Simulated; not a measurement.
## CrSBr: which magnetic order is lowest

Aim: find out whether CrSBr carries moments, and which collinear order costs least.

Method: PBEsol with U = 3.5 eV on Cr d; plane-wave spin-polarised DFT, collinear, default PAW files, self-consistent single point.

The experiments to compare with:

“Spin waves and magnetic exchange Hamiltonian in CrSBr” (2022, arxiv:2204.12461) reports for CrSBr, layered orthorhombic van der Waals, by single crystal neutron diffraction refinement (vapour-grown plate-shaped single crystal, 5 K): moment (static ordered moment per Cr) 3.56 ± 0.02 μB [refined moment exceeds the spin-only 3 muB; authors attribute the excess to a small …].

## Step 1: Starting point

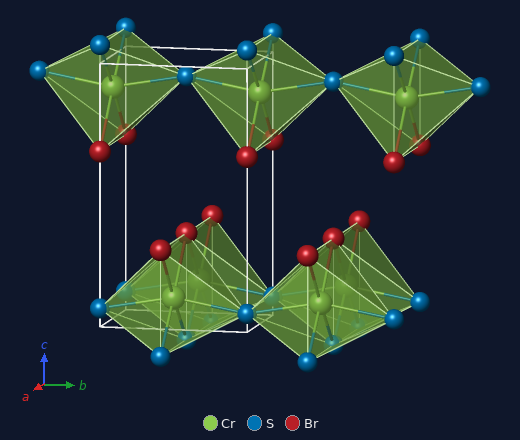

Start, viewed slightly off an axis; chromium green, sulfur blue, bromine red. 1×2×1 cells are drawn. Some periodic images of atoms are drawn too.

## Step 2: Order 1, typed as ferro ++

The first start has every moment pointing the same way.

File input.yaml:

```yaml
crystal:
  lattice:
    - [3.54045614, 0.0, 0.0]
    - [0.0, 4.75547185, 0.0]
    - [0.0, 0.0, 8.39404235]
  atoms:
    - { symbol: Cr, position: [0.5, 0.0, 0.8787434], spin: 3.0 }
    - { symbol: Cr, position: [0.0, 0.5, 0.1212566], spin: 3.0 }
    - { symbol: S, position: [0.5, 0.5, 0.92950143] }
    - { symbol: S, position: [0.0, 0.0, 0.07049857] }
    - { symbol: Br, position: [0.0, 0.0, 0.66595786] }
    - { symbol: Br, position: [0.5, 0.5, 0.33404214] }
magnetization:
  spin_polarized: true
kpoints:
  mp_grid: { grid: [8, 6, 4] }
hamiltonian:
  xc: pbesol
  hubbard: { sites: [{ species: Cr, l: d, u_eff: 3.5 }] }
scf:
  occupations: { method: fermi_dirac, width: 0.1 }
checkpoint:
  write: ground.run
  compress: false
  write_wavefunctions: false
  write_every: 100000
```

Run with:

```console
dft run input.yaml --threads 4 --pin off --max-ram 15360MiB --backend cpu --events-out ev --progress --plain --runs-dir out
```

Numbers of over 12 decimals in the logs are rounded to 6 here.

The log of the run:

```text
Cr: projections on atomic orbitals take those of the free atom [Ne] 3s2 3p6 3d5 4s1, of charge +0.00 (hamiltonian.pseudopotentials.projection_atoms); the dataset's partial waves leave at most 7.0e-7 of an orbital's norm unspanned inside its sphere
S: projections on atomic orbitals take those of the free atom [Ne] 3s2 3p4, of charge +0.00 (hamiltonian.pseudopotentials.projection_atoms); the dataset's partial waves leave at most 1.6e-7 of an orbital's norm unspanned inside its sphere
Br: projections on atomic orbitals take those of the free atom [Ar 3d10] 4s2 4p5, of charge +0.00 (hamiltonian.pseudopotentials.projection_atoms); the dataset's partial waves leave at most 2.8e-6 of an orbital's norm unspanned inside its sphere
Engine: dft, aarch64-unknown-linux-gnu
Pseudopotentials: kind: paw
Pseudopotential: Cr, paw, valence charge 14, recommended cutoff 420 eV (normal), Cr.paw
Pseudopotential: S, paw, valence charge 6, recommended cutoff 420 eV (normal), S.paw
Pseudopotential: Br, paw, valence charge 7, recommended cutoff 420 eV (normal), Br.paw
Functional definition: PBEsol
  exchange = pbesol_x
  correlation = pbesol_c
Crystal: 6 atoms, lattice volume = 141.327 Å³
Basis set: ecut = 420 eV, 2721 PW (Γ)
Bands: 36, of which v1, the nominal top of the filled ones, is band 27 counted from 1 (26 counted from 0)
Symmetry: 8 space group operations
Space group: Pmmn (ITA 59), of the structure as read, at distance tolerance 5.2e-5 Å
Magnetic group: BNS 59.405 (UNI 503), of the structure as read, at distance tolerance 5.2e-5 Å
k-points: 60 of 192
Non-local potential: Cr, projectors of the file, l = 0: 3, l = 1: 2, l = 2: 3, l = 3: 1
Non-local potential: S, projectors of the file, l = 0: 2, l = 1: 2, l = 2: 2
Non-local potential: Br, projectors of the file, l = 0: 2, l = 1: 2, l = 2: 2
PAW form: soft (Blöchl's): semilocal exchange-correlation on the pseudo side does not see the compensation charge
PAW frozen core: Cr, regenerated for the run's functional, and the local potential with it (the file was generated under x = pbe(κ = 0.804, μ = 0.219515), c = pbe(β = 0.066725))
PAW frozen core: S, regenerated for the run's functional, and the local potential with it (the file was generated under x = pbe(κ = 0.804, μ = 0.219515), c = pbe(β = 0.066725))
PAW frozen core: Br, regenerated for the run's functional, and the local potential with it (the file was generated under x = pbe(κ = 0.804, μ = 0.219515), c = pbe(β = 0.066725))
PAW one-centre angular grid: Cr, 590 points (default); XC on 64 Gauss nodes
PAW one-centre angular grid: S, 110 points (default); XC on 64 Gauss nodes
PAW one-centre angular grid: Br, 110 points (default); XC on 64 Gauss nodes
Initial density: superposition of atomic densities (chi_scale 0.1, normalization cell, long waves kept (reshape's long-wave potential 0.92 eV rms))
Starting moments: Σ|m| = 6 μB on 2 of 6 sites
Initial wavefunctions: pseudopotential atomic-orbital guess
Functional: x = pbesol(κ = 0.804, μ = 0.123457), c = pbesol(β = 0.046)
SCF iter   1: F=—  HF=-13947.191641 eV  |F-HF|=—  |Δ(HF+E_count)|=         —  Δρ=6.92e-2 (↑6.92e-2 ↓3.69e-2)  dr2=7.78e1  dr2_m=7.55e-1  M=6.074 μB ∫|m|=8.593 μB  β_m=1.00  ethr=3.10e-3  ⟨swp⟩=9.2  Hψ=21671  notcnv=0
preconditioner: auto → Kerker (q_TF=auto, 2.324 Å⁻¹)  [metal: Δε(μ)=0.053 eV  Ē_g=8.179 eV  σ=0.100 eV  W_gap=0.13  n_scr=30 (ndim 8)  ℏωp=19.3 eV  f_vac=0.092  D(μ)=2.73/eV (n_scr^D=12)]
spin=Collinear: Kerker preconditioning applied to the charge; magnetization (m = ρ↑ − ρ↓) channel mixes plain (no charge-response kernel on spin).
SCF iter   2: F=—  HF=-13943.494884 eV  |F-HF|=—  |Δ(HF+E_count)|=    3.70e0  Δρ=3.08e-2 (↑3.08e-2 ↓2.29e-2)  dr2=1.86e1  dr2_m=1.50e-1  M=6.000 μB ∫|m|=8.255 μB  β_m=0.30  ethr=3.10e-3  ⟨swp⟩=3.2  Hψ=9814  notcnv=0  defer=60
SCF iter   3: F=—  HF=-13942.218519 eV  |F-HF|=—  |Δ(HF+E_count)|=    1.28e0  Δρ=1.53e-2 (↑1.50e-2 ↓1.53e-2)  dr2=9.33e0  dr2_m=7.09e-2  M=6.000 μB ∫|m|=8.286 μB  β_m=1.00  ethr=3.10e-3  ⟨swp⟩=3.3  Hψ=8940  notcnv=0  defer=120
SCF iter   4: F=—  HF=-13941.419491 eV  |F-HF|=—  |Δ(HF+E_count)|=   7.99e-1  Δρ=1.32e-2 (↑1.32e-2 ↓8.14e-3)  dr2=1.99e0  dr2_m=3.66e-2  M=6.004 μB ∫|m|=8.227 μB  β_m=1.00  ethr=3.10e-3  ⟨swp⟩=3.0  Hψ=7648  notcnv=0  defer=120
SCF iter   5: F=—  HF=-13941.287450 eV  |F-HF|=—  |Δ(HF+E_count)|=   1.32e-1  Δρ=2.25e-2 (↑2.25e-2 ↓7.31e-3)  dr2=1.23e0  dr2_m=1.00e-1  M=6.000 μB ∫|m|=7.780 μB  β_m=0.30  ethr=3.10e-3  ⟨swp⟩=3.8  Hψ=9043  notcnv=0  defer=120
SCF iter   6: F=—  HF=-13941.198216 eV  |F-HF|=—  |Δ(HF+E_count)|=   8.92e-2  Δρ=6.88e-3 (↑6.88e-3 ↓4.82e-3)  dr2=2.14e-1  dr2_m=1.04e-2  M=6.002 μB ∫|m|=7.910 μB  β_m=1.00  ethr=2.27e-3  ⟨swp⟩=2.6  Hψ=7057  notcnv=0  defer=120
SCF iter   7: F=—  HF=-13941.293828 eV  |F-HF|=—  |Δ(HF+E_count)|=   9.56e-2  Δρ=6.40e-3 (↑6.40e-3 ↓2.74e-3)  dr2=2.14e-1  dr2_m=6.03e-3  M=6.003 μB ∫|m|=7.977 μB  β_m=1.00  ethr=3.96e-4  ⟨swp⟩=2.9  Hψ=7978  notcnv=0  defer=120
SCF iter   8: F=—  HF=-13941.301240 eV  |F-HF|=—  |Δ(HF+E_count)|=   7.41e-3  Δρ=2.08e-3 (↑2.04e-3 ↓2.08e-3)  dr2=3.47e-2  dr2_m=2.22e-3  M=6.002 μB ∫|m|=7.867 μB  β_m=0.30  ethr=3.96e-4  ⟨swp⟩=2.0  Hψ=5631  notcnv=0  defer=120
SCF iter   9: F=—  HF=-13941.329904 eV  |F-HF|=—  |Δ(HF+E_count)|=   2.87e-2  Δρ=1.78e-3 (↑1.78e-3 ↓1.43e-3)  dr2=6.97e-3  dr2_m=2.63e-3  M=6.002 μB ∫|m|=7.823 μB  β_m=0.30  ethr=6.43e-5  ⟨swp⟩=2.0  Hψ=6710  notcnv=0  defer=120
SCF iter  10: F=—  HF=-13941.344500 eV  |F-HF|=—  |Δ(HF+E_count)|=   1.46e-2  Δρ=2.82e-3 (↑2.82e-3 ↓8.53e-4)  dr2=1.00e-2  dr2_m=3.96e-3  M=6.001 μB ∫|m|=7.772 μB  β_m=0.30  ethr=1.29e-5  ⟨swp⟩=2.1  Hψ=5930  notcnv=0  defer=120
[...]
SCF iter  14: F=—  HF=-13941.364322 eV  |F-HF|=—  |Δ(HF+E_count)|=   2.25e-3  Δρ=9.39e-4 (↑9.39e-4 ↓8.82e-4)  dr2=1.79e-5  dr2_m=1.07e-3  M=6.001 μB ∫|m|=7.689 μB  β_m=0.30  ethr=5.10e-7  ⟨swp⟩=2.0  Hψ=6512  notcnv=0  defer=120
SCF iter  15: F=—  HF=-13941.365850 eV  |F-HF|=—  |Δ(HF+E_count)|=   1.53e-3  Δρ=8.68e-4 (↑6.37e-4 ↓8.68e-4)  dr2=1.06e-4  dr2_m=7.31e-4  M=6.001 μB ∫|m|=7.675 μB  β_m=0.30  ethr=3.32e-8  ⟨swp⟩=3.2  Hψ=8845  notcnv=0  defer=120
Mixer restart at iter 15: flushing history
spin-set hold released at iteration 15 (site moments' squared step at or under half its running peak, from the soft ceiling on): the magnetisation degrees of freedom join the quasi-Newton model from the next iteration; the mixer history was flushed
SCF iter  16: F=—  HF=-13941.366868 eV  |F-HF|=—  |Δ(HF+E_count)|=   1.02e-3  Δρ=8.71e-4 (↑8.71e-4 ↓6.61e-4)  dr2=7.40e-5  dr2_m=7.59e-4  M=6.001 μB ∫|m|=7.657 μB  β_m=0.65  ethr=3.32e-8  ⟨swp⟩=2.1  Hψ=7440  notcnv=0  defer=120
SCF iter  17: F=—  HF=-13941.368367 eV  |F-HF|=—  |Δ(HF+E_count)|=   1.50e-3  Δρ=7.37e-4 (↑7.37e-4 ↓4.53e-4)  dr2=1.55e-4  dr2_m=4.56e-4  M=6.001 μB ∫|m|=7.629 μB  β_m=0.61  ethr=3.32e-8  ⟨swp⟩=2.7  Hψ=7984  notcnv=0  defer=120
SCF iter  18: F=—  HF=-13941.369442 eV  |F-HF|=—  |Δ(HF+E_count)|=   1.07e-3  Δρ=2.31e-4 (↑2.31e-4 ↓1.83e-4)  dr2=1.12e-5  dr2_m=5.39e-5  M=6.001 μB ∫|m|=7.588 μB  β_m=0.83  ethr=3.32e-8  ⟨swp⟩=3.1  Hψ=9091  notcnv=0  defer=120
SCF iter  19: F=—  HF=-13941.369550 eV  |F-HF|=—  |Δ(HF+E_count)|=   1.08e-4  Δρ=6.17e-5 (↑6.17e-5 ↓4.41e-5)  dr2=1.64e-5  dr2_m=2.92e-7  M=6.001 μB ∫|m|=7.570 μB  β_m=0.91  ethr=2.07e-8  ⟨swp⟩=2.7  Hψ=8123  notcnv=0  defer=120
SCF iter  20: F=—  HF=-13941.369549 eV  |F-HF|=—  |Δ(HF+E_count)|=   1.39e-6  Δρ=6.95e-6 (↑6.95e-6 ↓3.65e-6)  dr2=1.57e-7  dr2_m=1.69e-8  M=6.001 μB ∫|m|=7.568 μB  β_m=0.96  ethr=2.07e-8  ⟨swp⟩=2.0  Hψ=6386  notcnv=0  defer=120
SCF iter  21: F=—  HF=-13941.369549 eV  |F-HF|=—  |Δ(HF+E_count)|=   9.93e-8  Δρ=4.55e-6 (↑4.55e-6 ↓1.95e-6)  dr2=1.01e-7  dr2_m=4.03e-9  M=6.001 μB ∫|m|=7.568 μB  β_m=0.98  ethr=1.85e-10  ⟨swp⟩=2.8  Hψ=8935  notcnv=0
SCF iter  22: F=-13941.369549 eV  HF=-13941.369549 eV  |F-HF|=5.38e-9  |Δ(HF+E_count)|=   3.85e-8  Δρ=9.24e-7 (↑8.95e-7 ↓9.24e-7)  dr2=1.24e-8  dr2_m=3.40e-11  M=6.001 μB ∫|m|=7.568 μB  ethr=1.85e-10  ⟨swp⟩=2.0  Hψ=8040  notcnv=0
SCF 1 converged in 22 iterations: F = -13941.369549 eV  dr2 = 1.24e-8
  greatest PAW one-centre occupation: 1.000 electrons in one spin orbital (limit 2), on the Cr atom at site 1 (counted from 0), in its partial waves of l = 0
SCF converged after 22 iterations
Magnetization: 6.0010 μB (30.0005 up, 23.9995 down)
Absolute magnetization: 7.5645 μB (∫|ρ↑−ρ↓|, with the PAW one-centre terms)
Spin contamination: 0.3467 ħ² per cell (⟨S²⟩ above its minimum at these occupations)
Per-site moments (μB) at R_I (Å): [(2.949874, 0.986946), (2.949874, 0.986946), (-0.229622, 0.986946), (-0.229622, 0.986946), (-0.071403, 1.037335), (-0.071403, 1.037335)]
Free energy (F): -13941.369549 eV
Harris-Foulkes:  -13941.369549 eV  (|F-HF|=5.38e-9)
Internal energy: -13941.362242 eV  (E = F + TS)
E sigma→0 (E₀):  -13941.365895 eV
Entropy (-TS):   -0.007306 eV (-1.218 meV/atom)
Fermi energy:    5.269964 eV
--- Per-component energies (eV) ---
  E_band       = -702.001655
  E_kinetic    = 1161.482320
  E_local      = -6826.681648  (includes V_loc(G=0)·N_el)
  E_nonlocal   = 365.015298
  E_hartree    = 2927.698069
  E_xc         = -989.473807
  E_vxc        = -733.413715  (∫ρ·V_xc dr)
  E_hubbard    = 3.805636  (on-site DFT+U / exact-exchange correction)
  E_vhub       = -8.760604  (the Hubbard potential's part of the band-sum identity)
  E_paw        = -7912.586732  (= ΣΔE_a)
  E_vpaw       = -515.043832  (= ΣTr[D̂ρ^β])
  E_aug_tail   = 0.000734  (compensation charges beyond the density's cutoff)
  E_ewald      = -2671.250551
  E_core_change = 0.628438  (= ΣΔE_core)
  E_smearing   = -0.007306  (= −TS)
  E_closure    = -0.000000  (closes the sum)
  Σ components = -13941.369549   (vs F -13941.369549, Δ=0.00e0)
Occupation matrices written to <dir>
```

Run time: 15 s. Hardware: 4 threads of Arm Neoverse V2, shared host; peak memory 0.84 GiB.

Reading the cycles: dr2 is the Hartree energy of the density residual (eV), the measure of convergence; HF is the Harris–Foulkes estimate of the energy, which meets the free energy F at convergence.

Site moment by atom:

| atom | site moment (μB) |
| --- | --- |
| Cr1 | 2.95 |
| Cr2 | 2.95 |
| S3 | -0.23 |
| S4 | -0.23 |
| Br5 | -0.07 |
| Br6 | -0.07 |

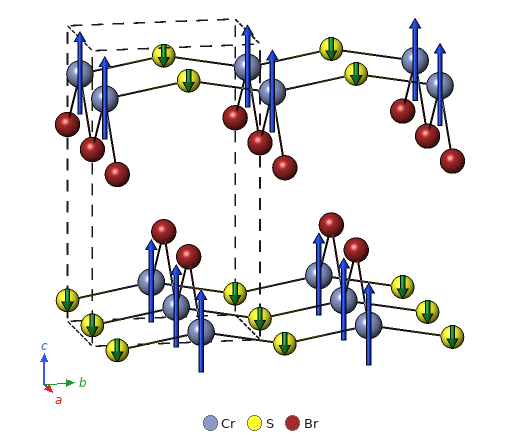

Site moment as arrows, the longest 2.95 μB. Up and down stand for the sign. Arrows give size and sign along the axis of quantisation, drawn up and down the page. Each arrow also spans its atom, so small moments look longer than they are. The two directions have two colours. 2×2×1 cells are drawn. Some periodic images of atoms are drawn too.

The run ends ferromagnetic, with moments up to 2.95 μB.

## Step 3: Start 2: antiferro +−

Opposed moments come next; the k mesh has the same density, so that energies compare.

To compare like with like, the orbital state of the lowest run so far is carried over.

File input.yaml:

```yaml
crystal:
  lattice:
    - [3.54045614, 0.0, 0.0]
    - [0.0, 4.75547185, 0.0]
    - [0.0, 0.0, 8.39404235]
  atoms:
    - { symbol: Cr, position: [0.5, 0.0, 0.8787434], spin: 3.0 }
    - { symbol: Cr, position: [0.0, 0.5, 0.1212566], spin: -3.0 }
    - { symbol: S, position: [0.5, 0.5, 0.92950143] }
    - { symbol: S, position: [0.0, 0.0, 0.07049857] }
    - { symbol: Br, position: [0.0, 0.0, 0.66595786] }
    - { symbol: Br, position: [0.5, 0.5, 0.33404214] }
magnetization:
  spin_polarized: true
kpoints:
  mp_grid: { grid: [8, 6, 4] }
hamiltonian:
  xc: pbesol
  hubbard:
    occupation_matrices:
      a0_more:
        matrix:
          - [0.8643, 0.0, 0.0, -0.2078, 0.0]
          - [0.0, 0.5404, 0.0, 0.0, 0.0]
          - [0.0, 0.0, 0.98, 0.0, 0.0]
          - [-0.2078, 0.0, 0.0, 0.6327, 0.0]
          - [0.0, 0.0, 0.0, 0.0, 0.987]
      a0_less:
        matrix:
          - [0.1028, 0.0, 0.0, 0.0747, 0.0]
          - [0.0, 0.2474, 0.0, 0.0, 0.0]
          - [0.0, 0.0, 0.062, 0.0, 0.0]
          - [0.0747, 0.0, 0.0, 0.1986, 0.0]
          - [0.0, 0.0, 0.0, 0.0, 0.0626]
      a1_more:
        matrix:
          - [0.8643, 0.0, 0.0, -0.2078, 0.0]
          - [0.0, 0.5404, 0.0, 0.0, 0.0]
          - [0.0, 0.0, 0.98, 0.0, 0.0]
          - [-0.2078, 0.0, 0.0, 0.6327, 0.0]
          - [0.0, 0.0, 0.0, 0.0, 0.987]
      a1_less:
        matrix:
          - [0.1028, 0.0, 0.0, 0.0747, 0.0]
          - [0.0, 0.2474, 0.0, 0.0, 0.0]
          - [0.0, 0.0, 0.062, 0.0, 0.0]
          - [0.0747, 0.0, 0.0, 0.1986, 0.0]
          - [0.0, 0.0, 0.0, 0.0, 0.0626]
    sites:
      - { site: 0, l: d, u_eff: 3.5, starting_ns: [{ spin: up, occupation_matrix: a0_more }, { spin: down, occupation_matrix: a0_less }] }
      - { site: 1, l: d, u_eff: 3.5, starting_ns: [{ spin: up, occupation_matrix: a1_less }, { spin: down, occupation_matrix: a1_more }] }
scf:
  occupations: { method: fermi_dirac, width: 0.1 }
  lower_state_search: "off"
checkpoint:
  write: ground.run
  compress: false
  write_wavefunctions: false
  write_every: 100000
```

The log of the run:

```text
[...]
Crystal: 6 atoms, lattice volume = 141.327 Å³
Basis set: ecut = 420 eV, 2721 PW (Γ)
Bands: 36, of which v1, the nominal top of the filled ones, is band 27 counted from 1 (26 counted from 0)
Symmetry: 4 space group operations
[...]
k-points: 60 of 192 (time reversal used)
[...]
Starting moments: Σ|m| = 6 μB on 2 of 6 sites
Starting magnetic order: antiferromagnet; an inversion exchanges its spin sublattices: spin-degenerate at every k-point
[...]
SCF iter   1: F=—  HF=-13946.899118 eV  |F-HF|=—  |Δ(HF+E_count)|=         —  Δρ=4.69e-2 (↑4.69e-2 ↓4.69e-2)  dr2=5.97e1  dr2_m=5.64e-1  M=0.000 μB ∫|m|=8.112 μB  β_m=1.00  ethr=3.10e-3  ⟨swp⟩=9.4  Hψ=22455  notcnv=0
[...]
SCF iter  12: F=—  HF=-13941.236367 eV  |F-HF|=—  |Δ(HF+E_count)|=   1.05e-3  Δρ=5.98e-4 (↑5.98e-4 ↓5.94e-4)  dr2=2.38e-4  dr2_m=4.19e-4  M=-0.000 μB ∫|m|=7.256 μB  β_m=0.30  ethr=3.51e-7  ⟨swp⟩=2.0  Hψ=7227  notcnv=0  defer=240
[...]
spin-set hold released at iteration 12 (site moments contracting): the magnetisation degrees of freedom join the quasi-Newton model from the next iteration; the mixer history was flushed
SCF iter  13: F=—  HF=-13941.236910 eV  |F-HF|=—  |Δ(HF+E_count)|=   5.43e-4  Δρ=4.65e-4 (↑4.65e-4 ↓4.64e-4)  dr2=5.93e-5  dr2_m=2.71e-4  M=-0.000 μB ∫|m|=7.250 μB  β_m=0.65  ethr=3.51e-7  ⟨swp⟩=2.2  Hψ=5880  notcnv=0  defer=240
[...]
SCF iter  21: F=-13941.237980 eV  HF=-13941.237980 eV  |F-HF|=2.15e-8  |Δ(HF+E_count)|=   1.83e-7  Δρ=1.56e-6 (↑8.48e-7 ↓1.56e-6)  dr2=2.29e-8  dr2_m=3.02e-10  M=0.000 μB ∫|m|=7.205 μB  ethr=9.79e-11  ⟨swp⟩=1.4  Hψ=12269  notcnv=0
SCF 1 converged in 21 iterations: F = -13941.237980 eV  dr2 = 2.29e-8
[...]
SCF converged after 21 iterations
an eigenvalue changed by more than its tolerance at an iteration that met the thresholds in force, so the SCF went on 2 times, its first undamped step at iteration 19: the last check found none over its tolerance
Magnetization: 0.0000 μB (27.0000 up, 27.0000 down)
Absolute magnetization: 7.2008 μB (∫|ρ↑−ρ↓|, with the PAW one-centre terms)
[...]
Per-site moments (μB) at R_I (Å): [(2.898181, 0.986946), (-2.898168, 0.986946), (0.036587, 0.986946), (-0.036592, 0.986946), (-0.057659, 1.037335), (0.057659, 1.037335)]
Free energy (F): -13941.237980 eV
[...]
Internal energy: -13941.231926 eV  (E = F + TS)
E sigma→0 (E₀):  -13941.234953 eV
Entropy (-TS):   -0.006054 eV (-1.009 meV/atom)
Fermi energy:    5.264447 eV
[...]
--- Specified on-site occupations, and those of the state reported ---
  electrons in the specified blocks: 9.3556 specified, 9.3408 found
  site 1 (l=d) ↓: largest change of an orbital's occupation 0.0360; electrons 4.0044 specified, 3.9757 found; spectral distance 0.0307
  site 0 (l=d) ↑: largest change of an orbital's occupation 0.0360; electrons 4.0044 specified, 3.9757 found; spectral distance 0.0307
[...]
Occupation matrices written to <dir>
```

Wall time 25 s (4 threads); peak memory 0.81 GiB; 1.7 min of CPU time.

Site moment by atom:

| atom | site moment (μB) |
| --- | --- |
| Cr1 | 2.90 |
| Cr2 | -2.90 |
| S3 | 0.04 |
| S4 | -0.04 |
| Br5 | -0.06 |
| Br6 | 0.06 |

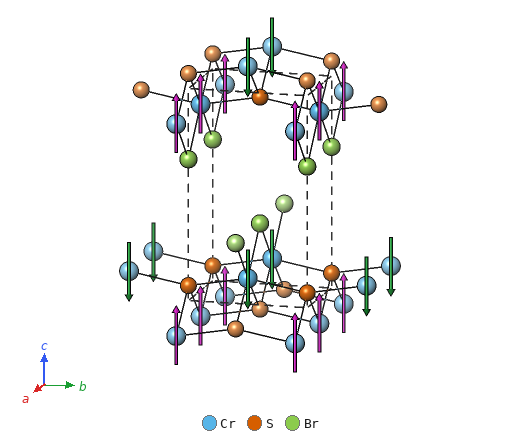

Site moment as arrows, the longest 2.90 μB. Up and down stand for the sign. Arrows give size and sign along the axis of quantisation, drawn up and down the page. The two directions have two colours. Some periodic images of atoms are drawn too.

The run ends antiferromagnetic, with moments up to 2.90 μB, 21.9 meV an atom above the first run in free energy.

(Part 1 of 2 ends here.)

[Logs and program files are shortened in this print: banners, set-up blocks, solver, clock and traceback lines can be left out without a mark of their own.]

[Logs are printed without paths, hosts, clocks, repeated set-up lines and the standing remarks that a program may print on its own settings, such as how far it seeks lower states.]

[Hosts, paths, dates, database ids (printed as entryN), source tags and the programs' standing remarks are cut or masked in the printed files.]

[Where a cell is said to come from a database of computed structures, the database is the Materials Project.]
